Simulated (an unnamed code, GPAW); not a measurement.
# CdHOF (model structure) sheet: optical absorption

Wanted: the polarisability per area and the absorbance of a CdHOF (model structure) sheet. The structure is a model built here, which may or may not match a known phase. The cell is first relaxed with the unnamed code.

Main program and level: GPAW 26.7.0; DFT, RPBE, plane-wave PAW (GPAW data sets), scalar-relativistic, RPA, optical limit.

**1. The starting structure**

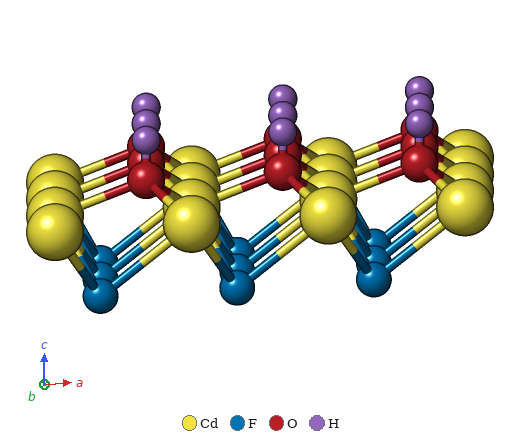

The cell as given, nearly edge on (cadmium yellow, fluorine blue, oxygen red, hydrogen purple). 3×3×1 cells are drawn. Some periodic images of atoms are drawn too.

The cell holds 4 atoms: 1 Cd, 1 F, 1 O and 1 H. Its edges and angles: a = 3.232 Å, b = 3.232 Å, c = 29.876 Å, α = 90.0°, β = 90.0°, γ = 60.0°. All Cl replaced by F in a single layer of CdHClO. Vacuum lies along c. The height across the vacuum is the one that the program set for its solve, not the one typed.

**2. Relaxation**

Spectra hang on bond lengths, so the cell is first brought to its minimum.

This step: DFT, RPBE, plane-wave PAW, default files, scalar-relativistic, relaxation (unnamed code).

input.yaml reads:

```yaml
crystal:
  lattice:
    - [3.2320758, 0.0, 0.0]
    - [1.6160379, 2.79905975, 0.0]
    - [0.0, 0.0, 19.44460935]
  atoms:
    - { symbol: Cd, position: [0.0, 0.0, 0.49826459] }
    - { symbol: F, position: [0.33333333, 0.33333333, 0.42188363] }
    - { symbol: O, position: [0.66666667, 0.66666667, 0.5359841] }
    - { symbol: H, position: [0.66666667, 0.66666667, 0.57811637] }
  periodic: [true, true, false]
kpoints:
  mp_grid: { grid: [8, 8, 1] }
scf:
  occupations: { method: fermi_dirac, width: 0.05 }
hamiltonian:
  xc: rpbe
output:
  forces: true
  stress: true
  write_density: true
  write_potential: true
  elf: true
  volumetric_format: npy
relax:
  f_tol: 0.02
  max_steps: 50
  cell: {}
```

Command:

```console
$ dft run input.yaml --threads 1 --pin off --max-ram 4096MiB --backend cpu --events-out ev --progress --plain --runs-dir out
```

Numbers of over 12 decimals in the logs are rounded to 6 here.

What it wrote:

```text
Warning: crystal.periodic: the lattice vector that does not repeat stood 0.000° off the slab's normal, 19.445 Å along it as the deck builds it. The run solves the slab on a vector along the normal, 29.876 Å long, with every atom where it was (on the deck's vector they left 16.41 Å outside them, and the widest stretch free of ions among them is 1.49 Å). A fractional position that the run reports is one of the run's ce [...]
crystal.periodic: the lattice vector that does not repeat stood 0.000° off the slab's normal, 19.445 Å along it as the deck builds it. The run solves the slab on a vector along the normal, 29.876 Å long, with every atom where it was (on the deck's vector they left 16.41 Å outside them, and the widest stretch free of ions among them is 1.49 Å). A fractional position that the run reports is one of the run's cell, which [...]
Engine: dft, aarch64-unknown-linux-gnu
Pseudopotentials: kind: paw
Pseudopotential: Cd, paw, valence charge 20, recommended cutoff 420 eV (normal), Cd.paw
Pseudopotential: F, paw, valence charge 7, recommended cutoff 420 eV (normal), F.paw
Pseudopotential: O, paw, valence charge 6, recommended cutoff 420 eV (normal), O.paw
Pseudopotential: H, paw, valence charge 1, recommended cutoff 420 eV (normal), H.paw
Functional definition: RPBE
  parameter kappa = 0.804
  parameter beta = 0.066725
  exchange = rpbe_x(kappa = kappa, mu = beta*pi^2/3)
  correlation = pbe_c(beta = beta)
Crystal: 4 atoms, lattice volume = 270.279 Å³
Basis set: ecut = 420 eV, 5379 PW (Γ), exchange–correlation on 48×48×400 points (8 copies of the dense FFT grid, shifted against one another)
Bands: 21, of which v1, the nominal top of the filled ones, is band 17 counted from 1 (16 counted from 0)
Symmetry: 6 space group operations
Space group: P3m1 (ITA 156), of the structure as read, at distance tolerance 6.5e-5 Å
k-points: 10 of 64 (time reversal used)
Non-local potential: Cd, projectors of the file, l = 0: 3, l = 1: 2, l = 2: 2, l = 3: 1
Non-local potential: F, projectors of the file, l = 0: 2, l = 1: 2, l = 2: 1
Non-local potential: O, projectors of the file, l = 0: 2, l = 1: 2, l = 2: 1
Non-local potential: H, projectors of the file, l = 0: 2, l = 1: 1
PAW form: soft (Blöchl's): semilocal exchange-correlation on the pseudo side does not see the compensation charge
PAW frozen core: Cd, regenerated for the run's functional, and the local potential with it (the file was generated under x = pbe(κ = 0.804, μ = 0.219515), c = pbe(β = 0.066725))
PAW frozen core: F, regenerated for the run's functional, and the local potential with it (the file was generated under x = pbe(κ = 0.804, μ = 0.219515), c = pbe(β = 0.066725))
PAW frozen core: O, regenerated for the run's functional, and the local potential with it (the file was generated under x = pbe(κ = 0.804, μ = 0.219515), c = pbe(β = 0.066725))
PAW one-centre angular grid: Cd, 590 points (default); XC on 64 Gauss nodes
PAW one-centre angular grid: F, 110 points (default); XC on 64 Gauss nodes
PAW one-centre angular grid: O, 110 points (default); XC on 64 Gauss nodes
PAW one-centre angular grid: H, 110 points (default); XC on 64 Gauss nodes
Initial density: superposition of atomic densities (neutral atoms: chi_scale 0, normalization atom), corrected by the library's trained network
Initial wavefunctions: pseudopotential atomic-orbital guess
Functional: x = rpbe, c = pbe(β = 0.066725)
SCF iter   1: F=—  HF=-9655.936714 eV  |F-HF|=—  |Δ(HF+E_count)|=         —  Δρ=4.06e-3  dr2=9.05e-2  ethr=1.77e-3  ⟨swp⟩=13.2  Hψ=1627  notcnv=0
preconditioner: auto → Resta (q_TF=auto, 1.931 Å⁻¹)  ε∞=1.8  [insulator: Δε(μ)=0.977 eV  Ē_g=12.496 eV  σ=0.050 eV  W_gap=1.00  n_scr=18 (ndim 8)  ℏωp=11.5 eV  f_vac=0.826  D(μ)=0.00/eV (n_scr^D=0)  ε∞_Penn≈1.8  vacuum switching on, ρ_ref=1.1e-2 e/Å³]
SCF iter   2: F=—  HF=-9655.925937 eV  |F-HF|=—  |Δ(HF+E_count)|=   1.08e-2  Δρ=4.30e-3  dr2=5.39e-2  ethr=2.66e-4  ⟨swp⟩=4.1  Hψ=573  notcnv=0
preconditioner: auto → LDOS  [insulator: Δε(μ)=0.179 eV  Ē_g=11.915 eV  σ=0.050 eV  W_gap=0.60  n_scr=18 (ndim 8)  ℏωp=11.5 eV  f_vac=0.825  D(μ)=0.36/eV (n_scr^D=4)  ε∞_Penn≈1.9  β→1.0]
SCF iter   3: F=—  HF=-9655.919634 eV  |F-HF|=—  |Δ(HF+E_count)|=   6.30e-3  Δρ=6.42e-4  dr2=4.91e-3  ethr=1.58e-4  ⟨swp⟩=3.6  Hψ=387  notcnv=0
SCF iter   4: F=—  HF=-9655.918913 eV  |F-HF|=—  |Δ(HF+E_count)|=   7.21e-4  Δρ=7.36e-4  dr2=1.27e-3  ethr=1.44e-5  ⟨swp⟩=3.4  Hψ=524  notcnv=0
SCF iter   5: F=—  HF=-9655.918515 eV  |F-HF|=—  |Δ(HF+E_count)|=   3.98e-4  Δρ=1.91e-4  dr2=1.22e-4  ethr=3.74e-6  ⟨swp⟩=2.9  Hψ=436  notcnv=0
SCF iter   6: F=—  HF=-9655.918467 eV  |F-HF|=—  |Δ(HF+E_count)|=   4.81e-5  Δρ=4.94e-5  dr2=1.96e-5  ethr=3.58e-7  ⟨swp⟩=3.3  Hψ=498  notcnv=0
SCF iter   7: F=—  HF=-9655.918387 eV  |F-HF|=—  |Δ(HF+E_count)|=   8.00e-5  Δρ=1.56e-5  dr2=6.13e-6  ethr=5.76e-8  ⟨swp⟩=3.1  Hψ=416  notcnv=0
SCF iter   8: F=—  HF=-9655.918388 eV  |F-HF|=—  |Δ(HF+E_count)|=   6.05e-7  Δρ=7.40e-6  dr2=5.65e-7  ethr=1.80e-8  ⟨swp⟩=1.4  Hψ=248  notcnv=0
SCF iter   9: F=-9655.918388 eV  HF=-9655.918388 eV  |F-HF|=2.64e-8  |Δ(HF+E_count)|=   2.98e-7  Δρ=1.02e-6  dr2=9.05e-9  ethr=2.94e-10  ⟨swp⟩=11.4  Hψ=2016  notcnv=0
SCF 1 converged in 9 iterations: F = -9655.918388 eV  dr2 = 9.05e-9
  greatest PAW one-centre occupation: 1.001 electrons in one spin orbital (limit 2), on the Cd atom at site 0 (counted from 0), in its partial waves of l = 1
relax step   1: F+E_penalty+E_count = -9655.91838825 eV  Δ(F+E_penalty+E_count) = +0.000e0 eV  max|allowed force component| = 1.262e1 eV/Å  Δτ_max = 0.0000 Å  P = +20.996 N/m  Ω = 270.279 Å³  fix = [c, alpha, beta]  reactions: c +0.000 N/m  (9 SCF iters, dr2 threshold 1.00e-7 eV, accepted)
Crystal: 4 atoms, lattice volume = 282.081 Å³
Basis set: ecut = 420 eV, 5607 PW (Γ), exchange–correlation on 48×48×400 points (8 copies of the dense FFT grid, shifted against one another)
Initial density: handed on by an earlier stage of this run
Initial wavefunctions: those handed on with the density
iter 1 solved again at ethr=2.68e-3 eV; its pass at ethr=3.10e-3 eV (dr2=9.11e-1 eV) is discarded
SCF iter   1: F=—  HF=-9658.312910 eV  |F-HF|=—  |Δ(HF+E_count)|=         —  Δρ=1.70e-2  dr2=9.27e-1  ethr=2.68e-3  ⟨swp⟩=1.0  Hψ=1584  notcnv=0
preconditioner: auto → Resta (q_TF=auto, 1.918 Å⁻¹)  ε∞=2.0  [insulator: Δε(μ)=0.563 eV  Ē_g=11.309 eV  σ=0.050 eV  W_gap=0.99  n_scr=18 (ndim 8)  ℏωp=11.3 eV  f_vac=0.823  D(μ)=0.01/eV (n_scr^D=0)  ε∞_Penn≈2.0  vacuum switching on, ρ_ref=9.3e-3 e/Å³]
[...]
relax step  10: F+E_penalty+E_count = -9658.86645656 eV  Δ(F+E_penalty+E_count) = -6.518e-4 eV  max|allowed force component| = 3.010e-2 eV/Å  Δτ_max = 0.0095 Å  P = +0.036 N/m  Ω = 339.003 Å³  energy of the carried Pulay correction = -1.058e-2 eV  fix = [c, alpha, beta]  reactions: c +0.000 N/m  (5 SCF iters, dr2 threshold 4.00e-7 eV, accepted)
relax step  11: F+E_penalty+E_count = -9658.86666665 eV  Δ(F+E_penalty+E_count) = -2.101e-4 eV  max|allowed force component| = 1.059e-4 eV/Å  Δτ_max = 0.0054 Å  P = -0.005 N/m  Ω = 338.858 Å³  energy of the carried Pulay correction = -1.047e-2 eV  fix = [c, alpha, beta]  reactions: c -0.000 N/m  (6 SCF iters, dr2 threshold 5.66e-8 eV, accepted)
relax step  12: F+E_penalty+E_count = -9658.87822036 eV  Δ(F+E_penalty+E_count) = -1.155e-2 eV  max|allowed force component| = 3.217e-3 eV/Å  Δτ_max = 0.0000 Å  P = +0.065 N/m  Ω = 338.858 Å³  fix = [c, alpha, beta]  reactions: c +0.000 N/m  stress off target by 6.53e-2 N/m on what of the cell is left free  SCF on the basis re-selected at this cell (its energy is not comparable with the rows above)  (9 SCF iters)
relax step  13: F+E_penalty+E_count = -9658.87791634 eV  Δ(F+E_penalty+E_count) = +3.040e-4 eV  max|allowed force component| = 1.534e-3 eV/Å  Δτ_max = 0.0021 Å  P = +0.002 N/m  Ω = 339.546 Å³  energy of the carried Pulay correction = -3.499e-4 eV  fix = [c, alpha, beta]  reactions: c +0.000 N/m  (6 SCF iters, dr2 threshold 6.28e-9 eV, accepted)
iter 1 solved again at ethr=1.65e-6 eV; its pass at ethr=3.10e-3 eV (dr2=5.62e-4 eV) is discarded
SCF iter   1: F=—  HF=-9658.878028 eV  |F-HF|=—  |Δ(HF+E_count)|=         —  Δρ=1.61e-5  dr2=5.68e-8  ethr=1.65e-6  ⟨swp⟩=4.1  Hψ=2004  notcnv=0
eigensolver tolerance schedule: the retry pair's looser diagonalisation over-reported the residual by 9892.35 of it (diagonalisation noise at an unbounded share of the residual, at the tolerance the schedule requests for it); recorded, not acted on — ethr = c·dr2/N_el stays at c = 1.0e-1
preconditioner: auto → none  [insulator: Δε(μ)=2.783 eV  Ē_g=12.414 eV  σ=0.050 eV  W_gap=1.00  n_scr=16 (ndim 8)  ℏωp=10.3 eV  f_vac=0.828  D(μ)=0.00/eV (n_scr^D=0)  ε∞_Penn≈1.7]
SCF iter   2: F=—  HF=-9658.878160 eV  |F-HF|=—  |Δ(HF+E_count)|=   1.32e-4  Δρ=8.41e-6  dr2=5.13e-8  ethr=1.67e-10  ⟨swp⟩=4.9  Hψ=654  notcnv=0
SCF iter   3: F=—  HF=-9658.878199 eV  |F-HF|=—  |Δ(HF+E_count)|=   3.96e-5  Δρ=5.52e-6  dr2=7.88e-9  ethr=1.51e-10  ⟨swp⟩=2.0  Hψ=330  notcnv=0
SCF iter   4: F=—  HF=-9658.878242 eV  |F-HF|=—  |Δ(HF+E_count)|=   4.30e-5  Δρ=2.11e-6  dr2=1.85e-9  ethr=2.32e-11  ⟨swp⟩=3.1  Hψ=376  notcnv=0
SCF iter   5: F=—  HF=-9658.878255 eV  |F-HF|=—  |Δ(HF+E_count)|=   1.30e-5  Δρ=4.26e-7  dr2=3.58e-10  ethr=5.45e-12  ⟨swp⟩=2.9  Hψ=404  notcnv=0
SCF iter   6: F=—  HF=-9658.878256 eV  |F-HF|=—  |Δ(HF+E_count)|=   9.58e-7  Δρ=1.65e-7  dr2=4.92e-11  ethr=1.05e-12  ⟨swp⟩=2.6  Hψ=339  notcnv=0
iter 7 met the thresholds in force, and the SCF goes on: an eigenvalue changes by 8.25 meV, over its tolerance of 1.02 meV (output.eigenvalues, Limitations)
SCF iter   7: F=-9658.878256 eV  HF=-9658.878256 eV  |F-HF|=6.81e-8  |Δ(HF+E_count)|=   2.04e-7  Δρ=6.39e-8  dr2=7.78e-12  ethr=1.00e-12  ⟨swp⟩=14.0  Hψ=1420  notcnv=0
iter 8 met the thresholds in force, and the SCF goes on: an eigenvalue changes by 1.20 meV, over its tolerance of 1.00 meV (output.eigenvalues, Limitations)
SCF iter   8: F=-9658.878256 eV  HF=-9658.878256 eV  |F-HF|=5.40e-9  |Δ(HF+E_count)|=   6.27e-8  Δρ=1.33e-8  dr2=3.86e-13  ethr=1.00e-12  ⟨swp⟩=9.0  Hψ=1237  notcnv=0
Mixer restart at iter 8: flushing history
SCF iter   9: F=-9658.878256 eV  HF=-9658.878256 eV  |F-HF|=2.18e-11  |Δ(HF+E_count)|=   5.45e-9  Δρ=1.17e-8  dr2=8.54e-13  ethr=1.00e-12  ⟨swp⟩=6.0  Hψ=1048  notcnv=0
SCF 14 converged in 9 iterations: F = -9658.878256 eV  dr2 = 8.54e-13
relax step  14: F+E_penalty+E_count = -9658.87825625 eV  Δ(F+E_penalty+E_count) = -3.399e-4 eV  max|allowed force component| = 1.562e-3 eV/Å  Δτ_max = 0.0000 Å  P = +0.004 N/m  Ω = 339.546 Å³  fix = [c, alpha, beta]  reactions: c +0.000 N/m  stress off target by 4.19e-3 N/m on what of the cell is left free  SCF on the basis re-selected at this cell (its energy is not comparable with the rows above)  (9 SCF iters)
basis re-selected at this cell: Δ(F+E_penalty+E_count) = -3.399e-4 eV, ΔP = +0.002 N/m vs the last step (what re-selecting the basis moved, of the pressure what is left beyond the Pulay correction that the steps carried, after the strain that the cell walked since its last selection, with what the two solves' SCF thresholds leave and, on support functions, any second-order correction that the steps lacked; it is no m [...]
WARN: The output density's exchange-correlation potential varies sharply where the density is thin. Do not read a vacuum level from v_tot or v_xc, or from such a field of the output density. On a cell that repeats whose density bears no net charge and no dipole along the vacuum's axis use v_es (v_loc + v_h of the components); under efield.dipole_correction with no amplitude use v_es + v_field, which holds any externa [...]
SCF converged after 9 iterations
an eigenvalue changed by more than its tolerance at an iteration that met the thresholds in force, so the SCF went on 2 times, its first undamped step at iteration 8: the last check found none over its tolerance
Free energy (F): -9658.878256 eV
Harris-Foulkes:  -9658.878256 eV  (|F-HF|=2.18e-11)
Internal energy: -9658.878256 eV  (E = F + TS)
E sigma→0 (E₀):  -9658.878256 eV
Fermi energy:    -4.977137 eV
--- Per-component energies (eV) ---
  E_band       = -933.106217
  E_kinetic    = 899.481039
  E_local      = -64078.379337  (includes V_loc(G=0)·N_el)
  E_nonlocal   = 156.891713
  E_hartree    = 31581.149923
  E_xc         = -338.846446
  E_vxc        = -427.374672  (∫ρ·V_xc dr)
  E_paw        = -4456.544887  (= ΣΔE_a)
  E_vpaw       = -646.028075  (= ΣTr[D̂ρ^β])
  E_aug_tail   = 0.003210  (compensation charges beyond the density's cutoff)
  E_ewald      = 26577.522420
  E_core_change = -0.155890  (= ΣΔE_core)
  E_smearing   = -0.000000  (= −TS)
  E_closure    = 0.000000  (closes the sum)
  Σ components = -9658.878256   (vs F -9658.878256, Δ=0.00e0)
--- Forces (eV/Å), atoms counted from 1 ---
  atom   1  Cd     0.00000000    -0.00000000    -0.00116387
  atom   2  F     -0.00000000     0.00000000     0.00020646
  atom   3  O      0.00000000     0.00000000     0.00156263
  atom   4  H      0.00000000    -0.00000000    -0.00060451
  max |Σ_I F_I| component: 7.01e-7 eV/Å
--- 2D stress c σ (N/m, compression-positive) ---
        0.004191      -0.000000      -0.000000
        0.000000       0.004191       0.000000
       -0.000000       0.000000       0.000000
  P = ½ c Tr σ = 0.0042 N/m
--- Band table (eV; the first three rows and the last of 10) ---
  k-point 0: bands = [... 13 lower, -7.7420, -7.7420, -6.4233, -6.4233, -3.6410 (-3.6410°), -2.0534 (-2.0547°), -1.2753, -0.3735]
  k-point 1: bands = [... 13 lower, -7.8006, -7.7780, -6.6847, -6.4545, -3.2084 (-3.2084°), -1.8007 (-1.8021°), -1.0367, -0.1166]
  k-point 2: bands = [... 13 lower, -7.9857, -7.8729, -7.1809, -6.4988, -2.2212 (-2.2211°), -1.0900 (-1.0911°), -0.3357, 0.6006]
  k-point 9: bands = [... 13 lower, -8.3365, -8.0277, -7.6731, -6.8322, 0.4313, 1.0146 (1.0146°), 1.8237, 3.0015]
  ° read free of the cell's end (the report's vacuum.weakly_bound_levels)
--- Relaxed structure (11 steps of the walk, 11 accepted, 3 SCFs on fresh bases) ---
  F+E_penalty+E_count = -9658.87825625 eV   max|allowed force component| = 1.562e-3 eV/Å   (the final SCF, on the basis selected at the relaxed cell)
  cell:  # Å, volume = 339.5463 Å³
    - [3.622635, 1.4453608713997464e-17, 0]
    - [1.811318, 3.137294, 0]
    - [0, 0, 29.875769]
  atoms:
    - { symbol: Cd, position: [-6.661796608390016e-18, 2.949029909160572e-17, 0.313296] }
    - { symbol: F, position: [0.333333, 0.333333, 0.279129] }
    - { symbol: O, position: [0.666667, 0.666667, 0.349574] }
    - { symbol: H, position: [0.666667, 0.666667, 0.381989] }
```

Elapsed: 77 s, on 1 thread of Arm Neoverse V2, shared host; peak memory 0.47 GiB.

With the open boundary the program solves in a cell lengthened to 29.9 Å along the normal; volumes below are of that cell.

The steps of the relaxation:

```
step  energy less that of the first step (eV)  largest force component (eV/Å)  volume (Å³)
   1                                   0.0000                         12.6235       270.28
   2                                  -2.1674                          2.7632       282.08
   3                                  -2.7622                          0.5831       302.39
   4                                  -2.8314                          0.2938       318.71
   5                                  -2.8335                          0.0643       322.74
   6                                  -2.8336                          0.0166       322.67
  7*                                  -2.9329                          0.0066       322.67
   8                                  -2.9493                          0.0105       332.98
   9                                  -2.9474                          0.1361       339.50
  10                                  -2.9481                          0.0301       339.00
  11                                  -2.9483                          0.0001       338.86
 12*                                  -2.9598                          0.0032       338.86
  13                                  -2.9595                          0.0015       339.55
 14*                                  -2.9599                          0.0016       339.55
```

Relaxation steps marked * repeat the geometry before them on a plane-wave basis chosen anew for their cell, so energy and pressure can jump there.

Forces are held to the 6 operations that the run works with; a distortion that breaks them can't arise in this run.

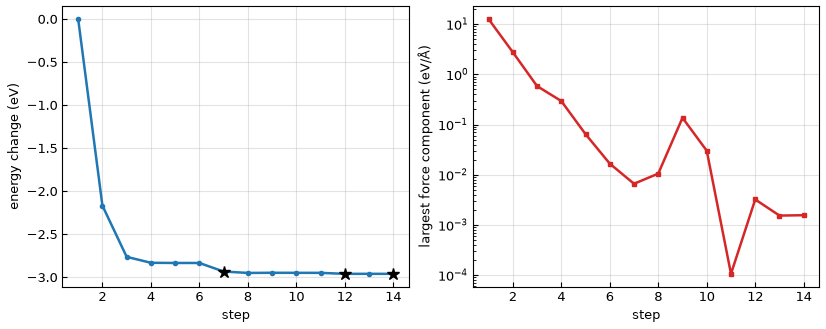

Energy and largest force along the relaxation. Stars mark steps on a basis chosen anew.

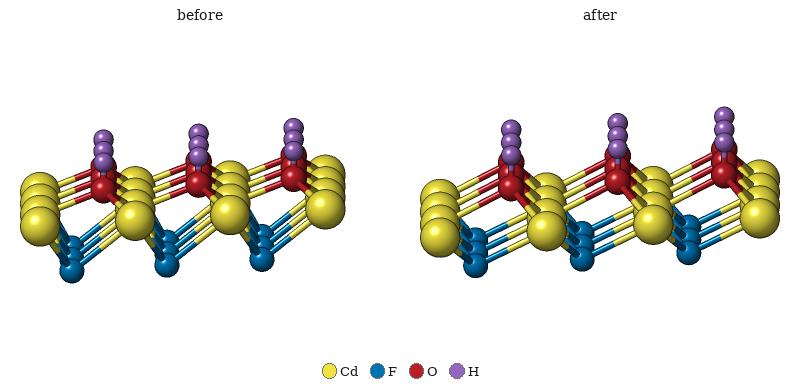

Before and after, at one scale.

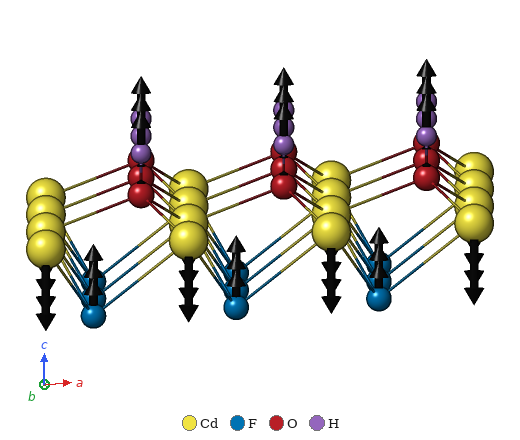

Displacements in the relaxation, exaggerated, measured against the changing cell; the longest in the cell stands for 0.33 Å. 3×3×1 cells are drawn. Some periodic images of atoms are drawn too.

```
cell as run  before  after   change
      a (Å)   3.232  3.623  +12.1 %
      b (Å)   3.232  3.623  +12.1 %
```

The atoms that moved most (Å, along periodic axes as changes of fractional coordinates times the final cell, across vacuum about the mean position):

```
atom     dx     dy      dz  length
 Cd1  0.000  0.000  -0.329   0.329
  H4  0.000  0.000   0.171   0.171
  F2  0.000  0.000   0.136   0.136
  O3  0.000  0.000   0.022   0.022
```

The relaxed structure:

```xyz
4
Lattice="3.6226 0.0000 0.0000 1.8113 3.1373 0.0000 0.0000 0.0000 29.8758" Properties=species:S:1:pos:R:3
Cd    0.0000    0.0000    9.3600
F     1.8113    1.0458    8.3392
O     3.6226    2.0915   10.4438
H     3.6226    2.0915   11.4122
```

The relaxation ends with a largest force component of 0.0016 eV/Å.

(Part 1 of 2 ends here.)

[Machine, clock and banner lines and Python warnings are left out of the logs.]

[Logs are printed without paths, hosts, clocks, repeated set-up lines and the standing remarks that a program may print on its own settings, such as how far it seeks lower states.]

[Hosts, paths, dates, database ids (printed as entryN), source tags and the programs' standing remarks are cut or masked in the printed files.]
